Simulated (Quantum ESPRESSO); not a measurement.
**Grüneisen parameters and expansion of AlP (F-43m)**

Aim: how the vibrations of AlP shift with volume, and the expansion that follows.

What experiment has found for this phase:
- heat capacity C_P per formula unit 42 J/mol/K and bulk modulus 86 GPa near room temperature (given in “High-Throughput Prediction of Finite-Temperature Properties using the Quasi-Harmonic Approximation”, 2016, arXiv:1603.06924)

Main program and level: Quantum ESPRESSO 7.5; DFT LDA, scalar-relativistic, plane waves, GBRV ultrasoft pseudopotentials.

The database entry behind the starting cell differs from later determinations by our own check (0.1 to 0.3 % short, probably kX units), so it need not match the best structure at ambient conditions.

**1. The starting structure**

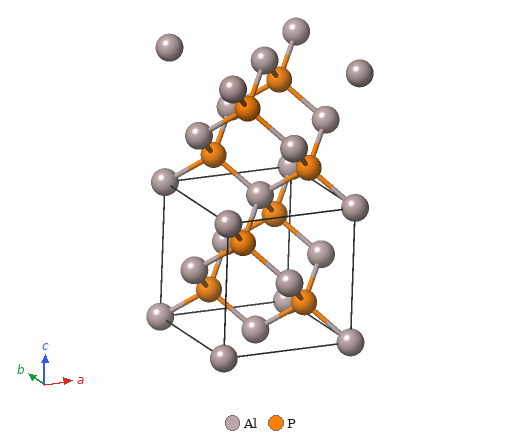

The starting structure, seen slightly off an axis (aluminium light grey, phosphorus orange). 1×1×2 cells are drawn. This picture shows the conventional cell, with its axes. Bonds to atoms that aren't drawn are left out. Some periodic images of atoms are drawn too.

**2. Probe on a coarse mesh**

A cheap single point shows whether the cell is a metal or an insulator and how far it is from rest; that sets the k-mesh and the occupations of what follows.

File probe.in:

```
 &control
    calculation='scf',
    prefix='x',
    outdir='./tmp',
    pseudo_dir='./pseudo',
    tprnfor=.true.,
    tstress=.true.,
    verbosity='high',
 /
 &system
    ibrav=0,
    nat=2,
    ntyp=2,
    ecutwfc=40.0,
    ecutrho=240.0,
    occupations='smearing',
    smearing='gaussian',
    degauss=0.01,
 /
 &electrons
    conv_thr=1.0d-07,
    mixing_beta=0.7,
    electron_maxstep=100,
 /
ATOMIC_SPECIES
 Al     26.9815  Al.upf
 P      30.9738  P.upf
CELL_PARAMETERS angstrom
     0.000000000    2.725500000    2.725500000
     2.725500000    0.000000000    2.725500000
     2.725500000    2.725500000    0.000000000
ATOMIC_POSITIONS crystal
 Al     0.000000000   0.000000000   0.000000000
 P      0.250000000   0.250000000   0.250000000
K_POINTS automatic
 6 6 6 0 0 0
```

On the command line:

```
$ OMP_NUM_THREADS=1 mpirun -n 8 pw.x -nk 8 -in probe.in > probe.out
```

The program printed:

```text
Program PWSCF v.7.5

     This program is part of the open-source Quantum ESPRESSO suite
     for quantum simulation of materials; please cite
         "P. Giannozzi et al., J. Phys.:Condens. Matter 21 395502 (2009);
         "P. Giannozzi et al., J. Phys.:Condens. Matter 29 465901 (2017);
         "P. Giannozzi et al., J. Chem. Phys. 152 154105 (2020);
     in publications or presentations arising from this work. More details at

     Message from routine setup:
     using ibrav=0 with symmetry is DISCOURAGED, use correct ibrav instead

     G-vector sticks info
     --------------------
     sticks:   dense  smooth     PW     G-vecs:    dense   smooth      PW
     Sum         871     583    187                17153     9377    1639

     Using Slab Decomposition

     bravais-lattice index     =            0
     lattice parameter (alat)  =       7.2838  a.u.
     unit-cell volume          =     273.2531 (a.u.)^3
     number of atoms/cell      =            2
     number of atomic types    =            2
     number of electrons       =         8.00
     number of Kohn-Sham states=            8
     kinetic-energy cutoff     =      40.0000  Ry
     charge density cutoff     =     240.0000  Ry
     scf convergence threshold =      1.0E-07
     mixing beta               =       0.7000
     number of iterations used =            8  plain     mixing
     Exchange-correlation=  SLA  PZ   NOGX NOGC
                           (   1   1   0   0   0   0   0)

     celldm(1)=   7.283834  celldm(2)=   0.000000  celldm(3)=   0.000000
     celldm(4)=   0.000000  celldm(5)=   0.000000  celldm(6)=   0.000000

     crystal axes: (cart. coord. in units of alat)
               a(1) = (   0.000000   0.707107   0.707107 )
               a(2) = (   0.707107   0.000000   0.707107 )
               a(3) = (   0.707107   0.707107   0.000000 )

     reciprocal axes: (cart. coord. in units 2 pi/alat)
               b(1) = ( -0.707107  0.707107  0.707107 )
               b(2) = (  0.707107 -0.707107  0.707107 )
               b(3) = (  0.707107  0.707107 -0.707107 )

     PseudoPot. # 1 for Al read from file:
     ./pseudo/Al.upf
     Pseudo is Ultrasoft + core correction, Zval =  3.0
     Using radial grid of  893 points,  3 beta functions with:
                l(1) =   0
                l(2) =   1
                l(3) =   2
     Q(r) pseudized with  8 coefficients,  rinner =    0.900   0.900   0.900
                                                       0.900   0.900

     PseudoPot. # 2 for P  read from file:
     ./pseudo/P.upf
     Pseudo is Ultrasoft + core correction, Zval =  5.0
     Using radial grid of  903 points,  6 beta functions with:
                l(1) =   0
                l(2) =   0
                l(3) =   1
                l(4) =   1
                l(5) =   2
                l(6) =   2
     Q(r) pseudized with  8 coefficients,  rinner =    1.300   1.300   1.300
                                                       1.300   1.300

     atomic species   valence    mass     pseudopotential
     Al                3.00    26.98150     Al( 1.00)
     P                 5.00    30.97380     P ( 1.00)

     24 Sym. Ops. (no inversion) found

                                    s                        frac. trans.

      isym =  1     identity

 cryst.   s( 1) = (     1          0          0      )
                  (     0          1          0      )
                  (     0          0          1      )

 cart.    s( 1) = (  1.0000000 -0.0000000  0.0000000 )
                  ( -0.0000000  1.0000000  0.0000000 )
                  ( -0.0000000  0.0000000  1.0000000 )

      isym =  2     180 deg rotation - cart. axis [0,0,1]

 cryst.   s( 2) = (     0          1         -1      )
                  (     1          0         -1      )
                  (     0          0         -1      )

 cart.    s( 2) = ( -1.0000000  0.0000000  0.0000000 )
                  (  0.0000000 -1.0000000  0.0000000 )
                  (  0.0000000 -0.0000000  1.0000000 )

      isym =  3     180 deg rotation - cart. axis [0,1,0]

 cryst.   s( 3) = (     0         -1          1      )
                  (     0         -1          0      )
                  (     1         -1          0      )

 cart.    s( 3) = ( -1.0000000 -0.0000000 -0.0000000 )
                  (  0.0000000  1.0000000 -0.0000000 )
                  (  0.0000000  0.0000000 -1.0000000 )

      isym =  4     180 deg rotation - cart. axis [1,0,0]

 cryst.   s( 4) = (    -1          0          0      )
                  (    -1          0          1      )
                  (    -1          1          0      )

 cart.    s( 4) = (  1.0000000  0.0000000 -0.0000000 )
                  ( -0.0000000 -1.0000000 -0.0000000 )
                  ( -0.0000000 -0.0000000 -1.0000000 )

      isym =  5     120 deg rotation - cart. axis [-1,-1,-1]

 cryst.   s( 5) = (     0          0          1      )
[...]
cart.    s( 5) = (  0.0000000  1.0000000 -0.0000000 )
[...]
isym =  6     120 deg rotation - cart. axis [-1,1,1]

 cryst.   s( 6) = (     1         -1          0      )
[...]
cart.    s( 6) = ( -0.0000000 -1.0000000 -0.0000000 )
[...]
isym =  7     120 deg rotation - cart. axis [1,1,-1]

 cryst.   s( 7) = (    -1          1          0      )
[...]
cart.    s( 7) = ( -0.0000000  1.0000000  0.0000000 )
[...]
isym =  8     120 deg rotation - cart. axis [1,-1,1]

 cryst.   s( 8) = (     0          0         -1      )
[...]
cart.    s( 8) = (  0.0000000 -1.0000000  0.0000000 )
[...]
isym =  9     120 deg rotation - cart. axis [1,1,1]

 cryst.   s( 9) = (     0          1          0      )
[...]
cart.    s( 9) = ( -0.0000000  0.0000000  1.0000000 )
[...]
isym = 10     120 deg rotation - cart. axis [-1,1,-1]

 cryst.   s(10) = (    -1          0          1      )
[...]
cart.    s(10) = (  0.0000000 -0.0000000  1.0000000 )
[...]
isym = 11     120 deg rotation - cart. axis [1,-1,-1]

 cryst.   s(11) = (     1          0         -1      )
[...]
cart.    s(11) = (  0.0000000  0.0000000 -1.0000000 )
[...]
isym = 12     120 deg rotation - cart. axis [-1,-1,1]

 cryst.   s(12) = (     0         -1          0      )
[...]
cart.    s(12) = ( -0.0000000 -0.0000000 -1.0000000 )
[...]
occupation numbers
     1.0000   1.0000   1.0000   1.0000   0.0000   0.0000   0.0000   0.0000

          k = 0.1179 0.1179-0.1179 (  1173 PWs)   bands (ev):

    -6.3803   2.9649   4.6318   4.6318   8.3465   9.7699   9.7699  10.4014

     occupation numbers
     1.0000   1.0000   1.0000   1.0000   0.0000   0.0000   0.0000   0.0000

          k = 0.2357 0.2357-0.2357 (  1167 PWs)   bands (ev):

    -5.5767   0.4650   4.2516   4.2516   7.7712   9.8285   9.8285  12.6425

     occupation numbers
     1.0000   1.0000   1.0000   1.0000   0.0000   0.0000   0.0000   0.0000

          k =-0.3536-0.3536 0.3536 (  1170 PWs)   bands (ev):

    -4.9727  -0.7502   4.0991   4.0991   7.5321   9.6011   9.6011  12.9555

     occupation numbers
     1.0000   1.0000   1.0000   1.0000   0.0000   0.0000   0.0000   0.0000

          k = 0.2357 0.0000-0.0000 (  1171 PWs)   bands (ev):

    -6.2767   3.1464   4.1144   4.1144   8.3335   9.4192  10.6419  10.6419

     occupation numbers
     1.0000   1.0000   1.0000   1.0000   0.0000   0.0000   0.0000   0.0000

          k = 0.3536 0.1179-0.1179 (  1164 PWs)   bands (ev):

    -5.6259   1.2138   3.5067   3.6776   8.1456   9.7146  10.5385  11.2014

     occupation numbers
     1.0000   1.0000   1.0000   1.0000   0.0000   0.0000   0.0000   0.0000

          k =-0.2357-0.4714 0.4714 (  1165 PWs)   bands (ev):

    -4.8519  -0.3876   2.8275   3.6525   8.0644   9.8395  10.7229  12.1602

     occupation numbers
     1.0000   1.0000   1.0000   1.0000   0.0000   0.0000   0.0000   0.0000

          k =-0.1179-0.3536 0.3536 (  1166 PWs)   bands (ev):

    -5.0705   0.0175   2.5969   4.0373   8.4880   9.8750  10.4324  12.4652

     occupation numbers
     1.0000   1.0000   1.0000   1.0000   0.0000   0.0000   0.0000   0.0000

          k = 0.0000-0.2357 0.2357 (  1175 PWs)   bands (ev):

[...]
occupation numbers
[...]
k = 0.4714 0.0000-0.0000 (  1174 PWs)   bands (ev):

[...]
occupation numbers
[...]
k =-0.1179-0.5893 0.5893 (  1169 PWs)   bands (ev):

[...]
occupation numbers
[...]
k =-0.0000-0.4714 0.4714 (  1141 PWs)   bands (ev):

[...]
occupation numbers
[...]
k =-0.7071 0.0000 0.0000 (  1162 PWs)   bands (ev):

    -4.2955  -0.5157   2.7304   2.7304   6.3118   7.1962  15.7607  15.7612

     occupation numbers
     1.0000   1.0000   1.0000   1.0000   0.0000   0.0000   0.0000   0.0000

          k =-0.2357-0.4714 0.7071 (  1173 PWs)   bands (ev):

    -4.9384   0.3862   2.1382   3.2461   8.6222   9.5904  10.2544  12.9838

     occupation numbers
     1.0000   1.0000   1.0000   1.0000   0.0000   0.0000   0.0000   0.0000

          k =-0.1179-0.3536 0.5893 (  1164 PWs)   bands (ev):

    -4.4629  -0.1972   1.6777   2.8442   8.8241   9.7192  11.6476  12.4186

     occupation numbers
     1.0000   1.0000   1.0000   1.0000   0.0000   0.0000   0.0000   0.0000

          k =-0.7071 0.2357 0.0000 (  1166 PWs)   bands (ev):

    -4.2558  -0.2456   1.9031   2.1398   8.0836   9.0622  12.4109  12.7504

     occupation numbers
     1.0000   1.0000   1.0000   1.0000   0.0000   0.0000   0.0000   0.0000

     the Fermi energy is     5.7167 ev

!    total energy              =     -22.29261365 Ry
     estimated scf accuracy    <       0.00000007 Ry
     smearing contrib. (-TS)   =      -0.00000000 Ry
     internal energy E=F+TS    =     -22.29261365 Ry

     The total energy is F=E-TS. E is the sum of the following terms:
     one-electron contribution =       3.52190441 Ry
     hartree contribution      =       1.83544204 Ry
     xc contribution           =     -10.18124958 Ry
     ewald contribution        =     -17.46871052 Ry

     convergence has been achieved in   5 iterations

     Forces acting on atoms (cartesian axes, Ry/au):

     atom    1 type  1   force =     0.00000000   -0.00000000   -0.00000000
     atom    2 type  2   force =    -0.00000000   -0.00000000   -0.00000000
     The non-local contrib.  to forces
     atom    1 type  1   force =    -0.00000000   -0.00000000    0.00000000
     atom    2 type  2   force =     0.00000000   -0.00000000    0.00000000
     The ionic contribution  to forces
     atom    1 type  1   force =     0.00000000    0.00000000    0.00000000
     atom    2 type  2   force =    -0.00000000    0.00000000   -0.00000000
     The local contribution  to forces
     atom    1 type  1   force =    -0.00000000    0.00000000    0.00000000
     atom    2 type  2   force =     0.00000000    0.00000000    0.00000000
     The core correction contribution to forces
     atom    1 type  1   force =    -0.00000000    0.00000000    0.00000000
     atom    2 type  2   force =     0.00000000    0.00000000    0.00000000
     The Hubbard contrib.    to forces
     atom    1 type  1   force =     0.00000000    0.00000000    0.00000000
     atom    2 type  2   force =     0.00000000    0.00000000    0.00000000
     The SCF correction term to forces
     atom    1 type  1   force =    -0.00000000   -0.00000000   -0.00000000
     atom    2 type  2   force =     0.00000000    0.00000000    0.00000000

     Total force =     0.000000     Total SCF correction =     0.000000

     Computing stress (Cartesian axis) and pressure

          total   stress  (Ry/bohr**3)                   (kbar)     P=       -8.65
  -0.00005880   0.00000000   0.00000000           -8.65        0.00        0.00
   0.00000000  -0.00005880  -0.00000000            0.00       -8.65       -0.00
   0.00000000  -0.00000000  -0.00005880            0.00       -0.00       -8.65

     kinetic stress (kbar)   2418.64      0.00      0.00
                                0.00   2418.64      0.00
                               -0.00     -0.00   2418.64

     local   stress (kbar)   -844.00      0.00      0.00
                                0.00   -844.00      0.00
                                0.00      0.00   -844.00

     nonloc. stress (kbar)   2283.95      0.00      0.00
                               -0.00   2283.95     -0.00
                                0.00     -0.00   2283.95

     hartree stress (kbar)    329.37      0.00      0.00
                                0.00    329.37      0.00
                                0.00      0.00    329.37

     exc-cor stress (kbar)   1731.69      0.00      0.00
                                0.00   1731.69      0.00
                                0.00      0.00   1731.69

     corecor stress (kbar)  -2793.55      0.00     -0.00
                                0.00  -2793.55      0.00
                               -0.00      0.00  -2793.55

     ewald   stress (kbar)  -3134.74      0.00      0.00
                                0.00  -3134.74      0.00
                                0.00      0.00  -3134.74

     hubbard stress (kbar)      0.00      0.00      0.00
                                0.00      0.00      0.00
                                0.00      0.00      0.00

     DFT-D   stress (kbar)      0.00      0.00      0.00
[...]
XDM     stress (kbar)      0.00      0.00      0.00
[...]
dft-nl  stress (kbar)      0.00      0.00      0.00
                                0.00      0.00      0.00
                                0.00      0.00      0.00

     TS-vdW  stress (kbar)      0.00      0.00      0.00
                                0.00      0.00      0.00
                                0.00      0.00      0.00

     MDB     stress (kbar)      0.00      0.00      0.00
                                0.00      0.00      0.00
                                0.00      0.00      0.00

     3D-RISM stress (kbar)      0.00      0.00      0.00
                                0.00      0.00      0.00
                                0.00      0.00      0.00

     Writing all to output data dir ./tmp/x.save/ :
     XML data file, charge density, pseudopotentials, collected wavefunctions

   JOB DONE.
```

Wall time 1.2 s (8 MPI ranks of Arm Neoverse V2, shared host).

Numbers from this step:

* volume per atom: 20.25 Å³
* pressure: -0.8650 GPa
* gap on the k-mesh: 1.430 eV

The start is under -0.86 GPa at this level and looks like an insulator or semiconductor on this mesh.

(Continued in part 2 of 8.)

[Logs are printed without paths, hosts, clocks, repeated set-up lines and the standing remarks that a program may print on its own settings, such as how far it seeks lower states.]

[Hosts, paths, dates, database ids (printed as entryN), source tags and the programs' standing remarks are cut or masked in the printed files.]

[A step with changed settings may run another functional than the one named; its input shows which.]

[Of the runs on displaced cells, only some may be shown.]
